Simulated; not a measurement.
## Single-point calculation, with input and output: H₂S

- system: H₂S
- method: RKS wB97M-V/def2-TZVPP

The geometry comes from this level: PBE0-D4/def2-TZVP.

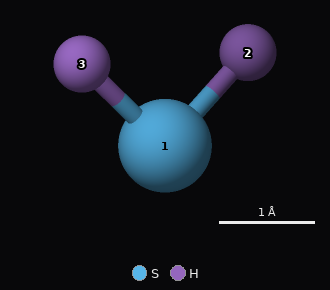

The structure as given in the input (ball-and-stick view, seen at a tilt; atoms are numbered from 1 in the order of the input). Bond lengths as drawn: H–S 1.34 Å.

## Input file
```yaml
crystal:
  periodic: [false, false, false]
  atoms:
    - {symbol: S, position_ang: [2.170686, -0.249443, -1.102469]}
    - {symbol: H, position_ang: [2.042249, 1.003820, -0.641677]}
    - {symbol: H, position_ang: [2.203898, -0.759584, 0.137753]}
basis:
  gaussian: {orbitals: def2-TZVPP}
hamiltonian: {xc: {name: wB97M-V}}
```

Machine: 4 threads of AMD EPYC, 180 GiB of memory available, shared host.

Launch command:
```bash
dft run in.yaml --threads 4 --pin off --events-out ev --progress --plain --max-ram 9574MiB
```

## Output
```
Functional definition: wB97M-V
  name "wB97M-V"
  cite "Mardirossian & Head-Gordon, J. Chem. Phys. 144, 214110 (2016) doi:10.1063/1.4952647"
  cite "Becke, J. Chem. Phys. 107, 8554 (1997) doi:10.1063/1.475007"
  cite "Vydrov & Van Voorhis, J. Chem. Phys. 133, 244103 (2010) doi:10.1063/1.3521275"
  # Of w^i u^j: cxij and so on, Table III.
  parameter omega = 0.3/bohr
  parameter cx = 0.15
  parameter cx01 = 1.007
  parameter cx10 = 0.259
  parameter css00 = 0.443
  parameter css04 = -1.437
  parameter css10 = -4.535
  parameter css20 = -3.390
  parameter css43 = 4.278
  parameter cos00 = 1.000
  parameter cos10 = 1.358
  parameter cos20 = 2.924
  parameter cos21 = -8.812
  parameter cos60 = -1.390
  parameter cos61 = 9.142
  parameter b = 6.0
  parameter c = 0.01
  gx(w, u) = 1 - cx + cx01*u + cx10*w
  gss(w, u) = css00 + css04*u^4 + css10*w + css20*w^2 + css43*w^4*u^3
  gos(w, u) = cos00 + cos10*w + (cos20 + cos21*u)*w^2 + (cos60 + cos61*u)*w^6
  exchange = spin_sum(e_x_unif_sr(omega)*gx(b97_w, b97_u_x)) + cx*exact_x_sr(omega) + exact_x_lr(omega)
  correlation = spin_sum(e_c_pw_mod_same_spin*gss(b97_w, b97_u_same))
      + integral(e_c_pw_mod_opposite_spin*gos(b97_w_opposite, b97_u_opposite)) + vv10(b, c)
409 factors; their error is unknown
87 factors; integrals over basis functions are off by at most 4.4e-5 eV
mean field evaluation 1: about -10867.1347 eV, gradient 1.0e1 eV
mean field evaluation 2: about -10867.4204 eV, gradient 6.6e0 eV
mean field evaluation 4: about -10867.5044 eV, gradient 1.9e-1 eV
mean field evaluation 8: about -10867.5105 eV, gradient 7.9e-3 eV
mean field -10867.51054924 eV, -399.3736464215 hartree, gradient 7.8e-6 eV, S^2 0.000000; 0 other end points of the search recorded, 0 dependent functions left out
reference -10867.51057741 eV, -399.3736474567 hartree; 9, 9 occupied and 61, 61 virtual orbitals, 409 factors
Total energy: -10867.51057741 eV, -399.3736474567 hartree
```

## Results in brief

| quantity | value |
| --- | --- |
| outcome | converged |
| total energy | −10867.5106 eV |
| SCF solution under orbital rotations | stable |
| wall time | 1.3 s (CPU time 3.8 s) |
| peak memory | 0.56 GiB |
